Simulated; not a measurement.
# TaGe₂ seen along its three axes

TaGe₂ (space group P6₂22, No. 180); a = 4.940 Å and c = 6.734 Å. The picture shows the structure after relaxing cell and atoms with PBEsol.

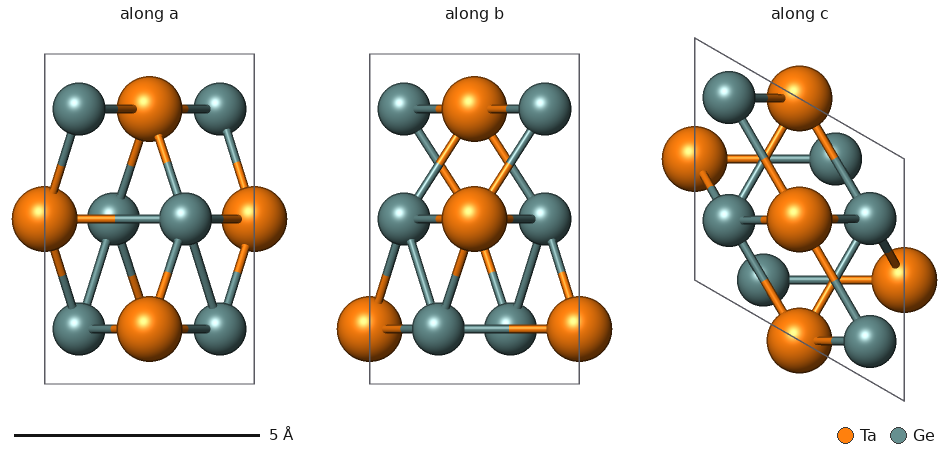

Down c the outline of the cell is a rhombus with angles of 60° and 120°, 4.94 Å on a side. The other two views show the cell's height c = 6.73 Å.

The run (cell relaxation, PBEsol, TaGe2, 9 atoms, k-mesh 9×9×6, cutoff 420 eV) took 80 s on 4 threads of Arm Neoverse V1, shared host.
